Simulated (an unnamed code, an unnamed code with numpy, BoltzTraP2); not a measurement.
## What limits the mobility in CaC2

Estimate the carrier mobilities of CaC2 from masses, dielectric constants, phonons and deformation potentials. The cell was relaxed beforehand at this level; its volume lies 3.5 % under that of the starting entry.

Calculated with the unnamed code; DFT PBEsol, scalar-relativistic, plane waves, PAW.

**1. Starting point**

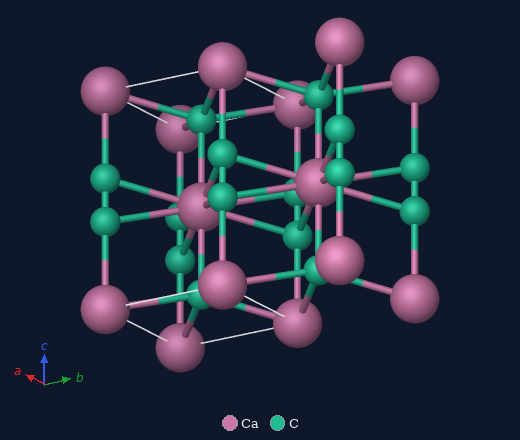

The starting structure, seen from a free direction (calcium pink, carbon teal). 1×2×1 cells are drawn. This picture shows the conventional cell, with its axes. Some periodic images of atoms are drawn too.

**2. Tighter thresholds**

The runs that follow take small differences, which need a base closer to rest than an ordinary relaxation gives.

input.yaml reads:

```yaml
crystal:
  lattice:
    - [-1.9100023133, 1.9100023133, 3.1691554459]
    - [1.9100023133, -1.9100023133, 3.1691554459]
    - [1.9100023133, 1.9100023133, -3.1691554459]
  atoms:
    - { symbol: Ca, position: [0.0, 0.0, 0.0] }
    - { symbol: C, position: [0.5993662605, 0.5993662605, 0.0] }
    - { symbol: C, position: [0.4006337395, 0.4006337395, 0.0] }
kpoints:
  mp_grid: { grid: [10, 10, 10] }
hamiltonian:
  xc: pbesol
scf:
  occupations: { method: fixed }
output:
  forces: true
  stress: true
  eigenvalues: true
relax:
  adjacent_minimum: "off"
  f_tol: 0.001
  max_steps: 60
  cell: { stress_tol: 0.01 }
```

Started as:

```bash
> dft run input.yaml --threads 2 --pin off --max-ram 5120MiB --backend cpu --events-out ev --progress --plain --runs-dir out
```

Numbers of over 12 decimals in the logs are rounded to 6 here.

The log of the run:

```text
Engine: dft, aarch64-unknown-linux-gnu
Pseudopotentials: kind: paw
Pseudopotential: Ca, paw, valence charge 10, recommended cutoff 420 eV (normal), Ca.paw
Pseudopotential: C, paw, valence charge 4, recommended cutoff 420 eV (normal), C.paw
Functional definition: PBEsol
  exchange = pbesol_x
  correlation = pbesol_c
Crystal: 3 atoms, lattice volume = 46.246 Å³
[...]
cell:  # Å, volume = 46.2457 Å³
    - [-1.9100023133, 1.9100023133, 3.1691554459]
    - [1.9100023133, -1.9100023133, 3.1691554459]
    - [1.9100023133, 1.9100023133, -3.1691554459]
  atoms:
    - { symbol: Ca, position: [0.0, 0.0, 0.0] }
    - { symbol: C, position: [0.5993662605, 0.5993662605, 0.0] }
    - { symbol: C, position: [0.4006337395, 0.4006337395, 0.0] }
[key lines of the parts left out:]
SCF converged after 6 iterations
Free energy (F): -2286.890203 eV
Fermi energy:    5.188254 eV
P = ⅓ Tr σ = -0.0035 GPa (-0.035 kbar)
```

Run time: 3.3 s. Hardware: 2 threads of Arm Neoverse V2, shared host; peak memory 0.35 GiB.

Little changed from the start: no atom moved by 0.005 Å and no cell edge by 0.1 %.

Numbers from this step:

* free energy: -2286.8902 eV
* pressure: -0.003476 GPa
* energy per atom: -762.2967 eV
* volume per atom: 15.42 Å³
* VBM k: 0.4, 0.4, -0.4
* CBM k: 0, 0, -0.5
* gap on the ground-state mesh: 1.054 eV
* direct gap on the ground-state mesh: 2.170 eV

**3. Curvature at the band edges**

The curvature is taken from levels at small steps around each extremum, in 13 directions and at two step lengths.

input.yaml, the sections that differ from step 2:

```yaml
scf:
  occupations: { method: gaussian, width: 0.01 }
  n_extra_bands: 9
output:
  eigenvalues: true
  eigenstates:
    kpoints:
      - [0.0, 0.0, -0.5]
      - [-0.00243189, 0.00243189, -0.49756811]
      - [0.00243189, -0.00243189, -0.49756811]
      - [0.004035094, 0.004035094, -0.504035094]
      - [0.0, 0.0, -0.496560788]
      - [-0.003439212, 0.003439212, -0.5]
      - [0.001133636, 0.004572849, -0.501133636]
      - [-0.004572849, -0.001133636, -0.495427151]
      [... 151 more points cut here ...]
checkpoint:
  read: start.run
  write: ck
  compress: false
  write_wavefunctions: false
  write_every: 100000
# crystal, kpoints, hamiltonian: as in step 2
# relax: removed
```

The log of the run:

```text
Warning: checkpoint.read: basis.xc_grid differs: saved 2, current 1 (points along each axis for each point of the dense box; where the key is left out runs that use forces, runs that use the stress, dielectric runs by a finite field, finite-displacement phonons, runs of phonons.displacement_patterns under a GGA or a meta-GGA, phonons by method: dfpt, dielectric runs by the response, runs on support functions, runs on [...]
[...]
--- Band table (eV; the first three rows and the last of 102) ---
  k-point 0: bands = [... 5 lower, 2.3835, 2.9670, 4.2348, 4.2348, 8.2739, 8.2739, 9.5288, 10.4786, ... 5 higher]
  k-point 1: bands = [... 5 lower, 2.3340, 2.8324, 4.0282, 4.1332, 7.9990, 8.7000, 9.8757, 10.7660, ... 5 higher]
  k-point 2: bands = [... 5 lower, 2.1671, 2.5535, 3.8425, 3.9225, 7.3957, 9.8099, 10.7417, 11.1255, ... 5 higher]
  k-point 101: bands = [... 5 lower, 0.5563, 3.5687, 3.5687, 5.1782, 8.3398, 11.2606, 11.6249, 11.9675, ... 5 higher]
[key lines of the parts left out:]
SCF converged after 7 iterations
Free energy (F): -2286.890206 eV
Fermi energy:    5.715291 eV
```

Run time: 3.3 s. Hardware: 2 threads; peak memory 0.34 GiB.

This step gave:

```
gap                             : 1.054 eV
least direct gap at the extrema : 2.170 eV
```

Principal masses from central differences at 0.008 and 0.03 1/Å; none where several bands meet, where no mass tensor could be fitted or where the gap at the point is too small for a parabola. Band extrema:

| band | point | k1 | k2 | k3 | valleys in the zone | degeneracy | E - E_VBM (eV) | direct gap there (eV) | m1 (m_e) | m2 (m_e) | m3 (m_e) | DOS mass of one valley (m_e) | conductivity mass (m_e) | non-parabolicity (1/eV) |
| --- | --- | --- | --- | --- | --- | --- | --- | --- | --- | --- | --- | --- | --- | --- |
| conduction | X | 0 | 0 | -0.5 | 2 | 1 | 1.054 | 2.17 | 0.307 | 0.331 | 1.42 | 0.525 | 0.43 | - |
| valence | Γ-M 0.81 | 0.4052 | 0.4052 | -0.4052 | 2 | 1 | 0 | 3.232 | 2.29 | 2.29 | 2.81 | 2.45 | 2.44 | - |
| valence | P | 0.25 | 0.25 | 0.25 | 2 | 1 | -0.4047 | 3.597 | 0.615 | 2.87 | 2.87 | 1.72 | 1.29 | - |

The refined gap is 1.054 eV, within a few meV of the value on the ground-state mesh.

**4. Deformation potentials**

Levels of different cells share no zero. Differences between bands need none; single edges are taken against the potential at the nuclei and a deep semicore band.

This step: DFT PBEsol, scalar-relativistic, plane waves, PAW (unnamed code with numpy post-processing).

This step gave:

| Quantity | Value |
| --- | --- |
| modulus for uniform scaling (Voigt) | 65.1 GPa |
| conduction volume potential | 7.985 eV, from the deepest semicore band |
| valence volume potential | 4.293 eV, from the deepest semicore band |
| longitudinal constants | 103.9, 103.9, 246.6 GPa, along x, y and z of the run's Cartesian frame, ions relaxed |
| effective acoustic potentials | 8.72, 6.74 eV, electrons and holes, as the scattering model takes them: the volume part, with a shear part where a uniaxial potential or b and d were obtained; below cubic symmetry the r.m.s. over the strain directions that were run, each counted once |
| bulk modulus | 58.6 GPa |
| volume deformation potential of the gap | 3.692 eV, dE_gap/dlnV |
| pressure coefficient of the gap | -74.1 meV/GPa |

Central differences at +-0.005; hydro per unit volume strain; mean over a degenerate set; potential at the nuclei: smooth potential under a Gaussian of 0.2 Å, mean over atoms; neither reference gives absolute potentials. Deformation, by row:

| strain | band | point | kx (Å⁻¹) | ky (Å⁻¹) | kz (Å⁻¹) | dE/d(strain), from the electrostatic potential at the nuclei (eV) | the same from the deepest semicore band (eV) | lowest branch less the mean (eV) | highest branch less the mean (eV) |
| --- | --- | --- | --- | --- | --- | --- | --- | --- | --- |
| hydro | conduction | X | 0.822 | -0.822 | 0 | 5.469 | 7.985 | - | - |
| hydro | valence | Γ-M 0.81 | 0 | 0 | -0.803 | 1.777 | 4.293 | - | - |
| xx | conduction | X | 0.822 | -0.822 | 0 | 4.596 | 6.877 | - | - |
| xx | valence | Γ-M 0.81 | 0 | 0 | -0.803 | -0.532 | 1.749 | - | - |
| zz | conduction | X | 0.822 | -0.822 | 0 | 7.204 | 10.23 | - | - |
| zz | valence | Γ-M 0.81 | 0 | 0 | -0.803 | 6.341 | 9.368 | - | - |

One per cent more volume, by uniform scaling, moves the gap of 1.05 eV by +37 meV.

**5. Zone-centre phonons and dielectric response**

The response to fields and displacements at Γ gives ε∞, the Born charges and the optical modes.

This step: DFT PBEsol, scalar-relativistic, plane waves, PAW (unnamed code).

input.yaml, the sections that differ from step 3:

```yaml
scf:
  occupations: { method: fixed }
output:
  eigenvalues: true
phonons:
  method: dfpt
  dielectric: true
  rigid_motions: translations
# crystal, kpoints, hamiltonian: as in step 3
# checkpoint: removed
```

The log of the run:

```text
[...]
Crystal: 3 atoms, lattice volume = 46.246 Å³
Basis set: ecut = 420 eV, 903 PW (Γ), exchange–correlation on 60×60×60 points (8 copies of the dense FFT grid, shifted against one another)
Bands: 13, of which v1, the nominal top of the filled ones, is band 9 counted from 1 (8 counted from 0)
Symmetry: 16 space group operations
k-points: 282 of 1000 (irreducible under 2 space group operations, time reversal used)
[...]
optical modes at Γ + LO–TO along q̂ = [1.0000, 0.0000, 0.0000]:
      ω (cm⁻¹)  modes    IR ((D/Å)²/amu)
[...]
optical modes at Γ + LO–TO along q̂ = [0.0000, 1.0000, 0.0000]:
      ω (cm⁻¹)  modes    IR ((D/Å)²/amu)
[...]
optical modes at Γ + LO–TO along q̂ = [0.0000, 0.0000, 1.0000]:
      ω (cm⁻¹)  modes    IR ((D/Å)²/amu)
        233.03      2            17.2306
        304.54      2             0.0000
        397.96      1             6.3071
       1862.78      1             0.0000
[key lines of the parts left out:]
SCF converged after 7 iterations
Free energy (F): -2286.890203 eV
Fermi energy:    5.188257 eV
```

Elapsed: 63 s, on 2 threads; peak memory 0.86 GiB.

This step gave:

- point group: 4/mmm

ε∞:

```
3.80 0.00 0.00
0.00 3.80 0.00
0.00 0.00 4.97
```

ε₀ (ions relaxed, fixed cell):

```
11.11  0.00  0.00
 0.00 11.11  0.00
 0.00  0.00  7.89
```

Born charge (rows field, columns displacement) (e), principal values of the symmetric part by kind of site:

| atom | atoms with these values | low | middle | high | mean |
| --- | --- | --- | --- | --- | --- |
| Ca1 | 1 | 2.03 | 2.37 | 2.37 | 2.25 |
| C2 | 2 | -1.18 | -1.18 | -1.01 | -1.13 |

In full for C2:

```
-1.18  0.00  0.00
 0.00 -1.18  0.00
 0.00  0.00 -1.01
```

Transverse modes. Infrared lines, with heights relative to the strongest:

| position (cm⁻¹) | label | IR intensity ((D/A)^2/amu), degenerate modes summed, relative |
| --- | --- | --- |
| 233 | Eu | 100 |
| 304 | Eg | 0.0 |
| 316 | A2u | 37 |
| 1863 | A1g | 0.0 |

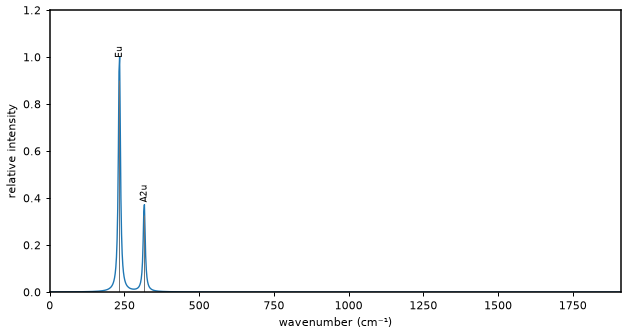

The infrared spectrum, broadened with Lorentzians of width 8 cm⁻¹; bars mark the lines.

No LO-TO term; unit eigenvectors of the mass-weighted matrix. The modes at Γ (shares of kinetic energy by element, %):

| mode | frequency (cm⁻¹) | symmetry | Ca % | C % |
| --- | --- | --- | --- | --- |
| 1 | 0.0 | - | 63 | 37 |
| 2 | 0.0 | - | 63 | 37 |
| 3 | 0.0 | - | 63 | 37 |
| 4 | 233.0 | Eu | 37 | 63 |
| 5 | 233.0 | Eu | 37 | 63 |
| 6 | 304.5 | Eg | 0 | 100 |
| 7 | 304.5 | Eg | 0 | 100 |
| 8 | 316.0 | A2u | 37 | 63 |
| 9 | 1862.8 | A1g | 0 | 100 |

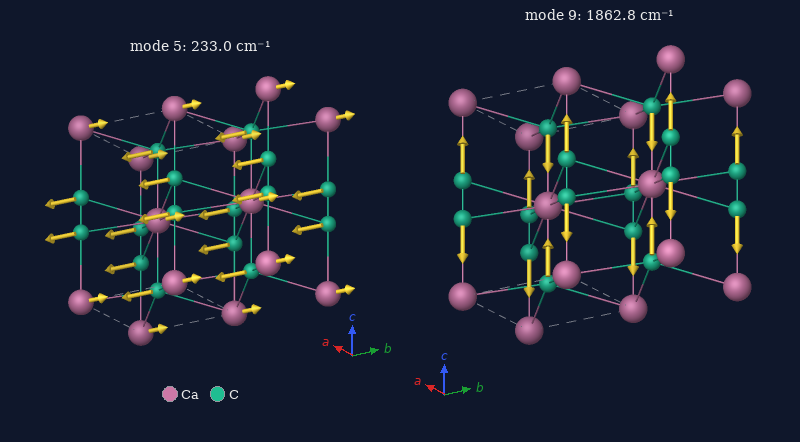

Displacement patterns of modes 5 and 9 at Γ; arrows are exaggerated. 1×2×1 conventional cells are drawn. Some periodic images of atoms are drawn too.

The ions raise the dielectric constant from 4.19 to 10.0, as means over the axes. At Γ itself the modes leave out the LO-TO term; with it the longitudinal polar modes lie above their transverse partners.

**6. Models fed with these numbers**

The masses and dielectric data now enter closed formulas: Feynman's polaron for polar coupling, and, with the potentials and the stiffness, relaxation times for acoustic, polar and impurity scattering.

This step: DFT PBEsol, scalar-relativistic, plane waves, PAW (unnamed code with numpy post-processing).

This step gave:

```
electron hydrogenic level : 58 meV, effective-mass donor or acceptor, conductivity mass and static constant
electron bohr radius      : 12.4 Å
```

Parabolic valleys; elastic rates added, polar scattering with in-scattering (Rode's ladder). Electrons at 300 K, model:

| n = N_ionised (cm^-3) | mobility (cm²/Vs) | \|S\| (uV/K) | conductivity (S/cm) | power factor (uW/cm K²) |
| --- | --- | --- | --- | --- |
| 1.00e15 | 77.8 | 1014 | 0.0125 | 0.0128 |
| 1.00e16 | 77.1 | 817 | 0.124 | 0.0824 |
| 1.00e17 | 73.3 | 621 | 1.17 | 0.453 |
| 1.00e18 | 61.4 | 431 | 9.84 | 1.83 |
| 1.00e19 | 47 | 246 | 75.4 | 4.55 |
| 1.00e20 | 38.4 | 99 | 615 | 6.03 |

Isotropic Froehlich model, one effective LO mode; binding, v, w, mass and radius near 0 K, while the mobility takes v and w at 300 K. Polarons, by row:

| carrier | Froehlich alpha | alpha hw (meV) | Feynman binding energy (meV) | v | w | model mass v²/w² (band masses) | radius (Å) | Hellwarth mobility at 300 K (cm²/Vs) |
| --- | --- | --- | --- | --- | --- | --- | --- | --- |
| electron | 1.67 | 82.6 | 84.9 | 3.15 | 2.72 | 1.34 | 23.5 | 39.3 |
| hole | 3.62 | 179 | 190 | 3.53 | 2.39 | 2.18 | 7.02 | 1.92 |

300 K, model. The mobility, electron, mobility by carriers:

| carriers (cm^-3) | mobility, electron, mobility (cm²/Vs) |
| --- | --- |
| 1.0e15 | 77.8 |
| 1.0e16 | 77.1 |
| 1.0e17 | 73.3 |
| 1.0e18 | 61.4 |
| 1.0e19 | 47 |
| 1.0e20 | 38.4 |

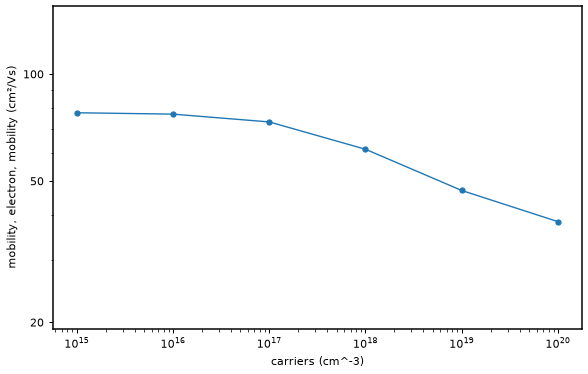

Mobility, electron, mobility, plotted against carriers.

Models at n = N_ionised = 1e16 cm^-3; no intervalley or optical deformation scattering. Electron mobility against temperature; values in cm²/Vs:

| temperature (K) | Hellwarth polaron | acoustic | polar optical | impurity | total |
| --- | --- | --- | --- | --- | --- |
| 100 | 822 | 3870 | 5910 | 9920 | 1500 |
| 150 | 170 | 2100 | 810 | 15900 | 508 |
| 200 | 80.3 | 1370 | 277 | 22500 | 216 |
| 300 | 39.3 | 744 | 88.4 | 37000 | 77.1 |
| 400 | 27.8 | 483 | 49.5 | 53100 | 44.4 |
| 500 | 22.6 | 346 | 35.4 | 70400 | 31.9 |
| 700 | 17.6 | 209 | 24.7 | 1.1e5 | 21.8 |

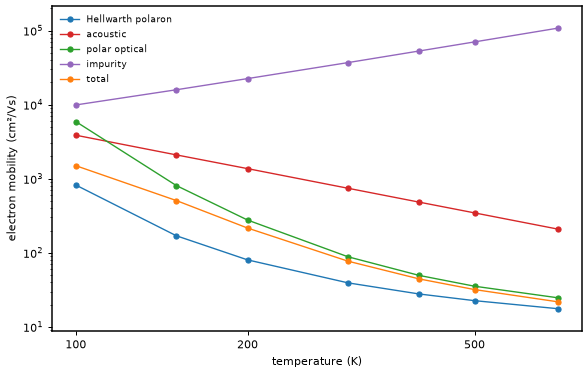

Electron mobility against temperature.

Models at n = N_ionised = 1e16 cm^-3; no intervalley or optical deformation scattering. The hole mobility, Hellwarth polaron by temperature:

| temperature (K) | hole mobility, Hellwarth polaron (cm²/Vs) |
| --- | --- |
| 100 | 40.1 |
| 150 | 8.2 |
| 200 | 3.86 |
| 300 | 1.92 |
| 400 | 1.4 |
| 500 | 1.18 |
| 700 | 0.975 |

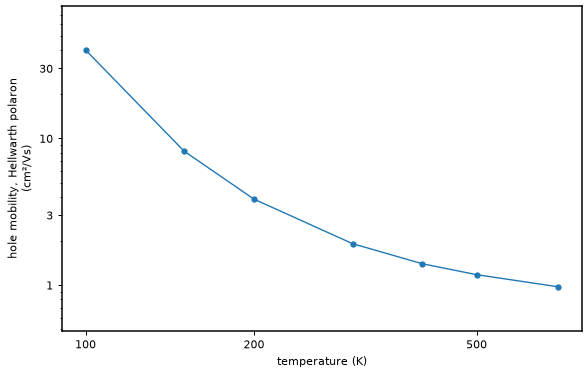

Hole mobility, Hellwarth polaron against temperature.

Formulas: α = (e²/4πε₀ħ)(1/ε∞ − 1/ε₀)√(m/2ħω) with the density-of-states mass of one valley; Feynman's variational v and w at temperature (Ōsaka), with Hellwarth's mobility on the conductivity mass; acoustic rate ∝ D² kT g(E)/C; Brooks–Herring impurities; elastic rates added at each energy, and the polar term solved with its in-scattering on Rode's ladder of energies E ± ħω; hydrogenic level 13.6 eV · m/ε₀² on the conductivity mass. The relaxation-time rows were computed again from the same inputs, since a first pass had left out the in-scattering and read low.

The models took:

| Item | Value |
| --- | --- |
| masses from | DFT PBEsol, scalar-relativistic, plane waves, PAW  |
| coupling from | DFT PBEsol, scalar-relativistic, plane waves, PAW  |
| ε∞ | 4.188  |
| ε static | 10.04  |
| LO energy | 49.4 meV, effective (Hellwarth-Biaggio B) |
| longitudinal modulus | 151.5 GPa |
| potential reference | deepest semicore band  |
| electron DOS mass | 0.525 m_e, one valley and band |
| electron conductivity mass | 0.43 m_e |
| electron valleys or bands | 2  |
| electron deformation potential | 8.72 eV (0.5 at least) |
| hole DOS mass | 2.45 m_e, one valley and band |
| hole conductivity mass | 2.44 m_e |
| hole valleys or bands | 2  |

**7. Outcome**

| Quantity | Value |
| --- | --- |
| electron polaron | α = 1.67, binding 84.9 meV, Hellwarth mobility (polar modes) 39.3 cm²/Vs at 300 K |
| hole polaron | α = 3.62, binding 190 meV, Hellwarth mobility (polar modes) 1.92 cm²/Vs at 300 K |
| electron mobility, model, 300 K, 1e17 cm⁻³ | 73.3 cm²/Vs |
| electron hydrogenic level | 58 meV, effective-mass donor or acceptor, conductivity mass and static constant |
| electron bohr radius | 12.4 Å |

The relaxation-time mobilities include in-scattering, computed again from the inputs after a first pass without it. Both carriers couple with intermediate strength, and form large polarons of raised mass. No relaxation-time mobility is given for the hole: its polar coupling is too strong for a scattering picture. The continuum model cannot tell whether a carrier traps itself on a few atoms, as holes do in many halides and oxides. Two models stand side by side: the polaron model dresses the carrier and counts polar modes alone, while the relaxation-time model keeps the bare mass and adds acoustic and impurity scattering, so their mobilities need not agree. Hellwarth's formula also reads low where kT is well under the phonon energy, by about 3kT/2ħω. For electrons at 300 K and 1e16 cm⁻³ the polar optical scattering limits the model's mobility. The pressure coefficient in the table follows from the strain along each axis, since pressure strains this cell unevenly. The masses differ strongly by direction, which one averaged mobility hides. These are closed-form models on parabolic, isotropic bands, good for trends. They leave out intervalley, optical deformation and piezoelectric scattering, so where polar coupling is weak the mobilities can be several times too high, for holes up to ten times. Semilocal functionals usually give gaps that are too small, and light masses that are too light along with them. Below cubic symmetry pressure strains the axes unequally, so the pressure coefficient is built from the potentials along the axes and differs from −a/B.

[Launcher and loader lines and one remark on files are left out of these logs.]

[Logs are printed without paths, hosts, clocks, repeated set-up lines and the standing remarks that a program may print on its own settings, such as how far it seeks lower states.]

[Hosts, paths, dates, database ids (printed as entryN), source tags and the programs' standing remarks are cut or masked in the printed files.]
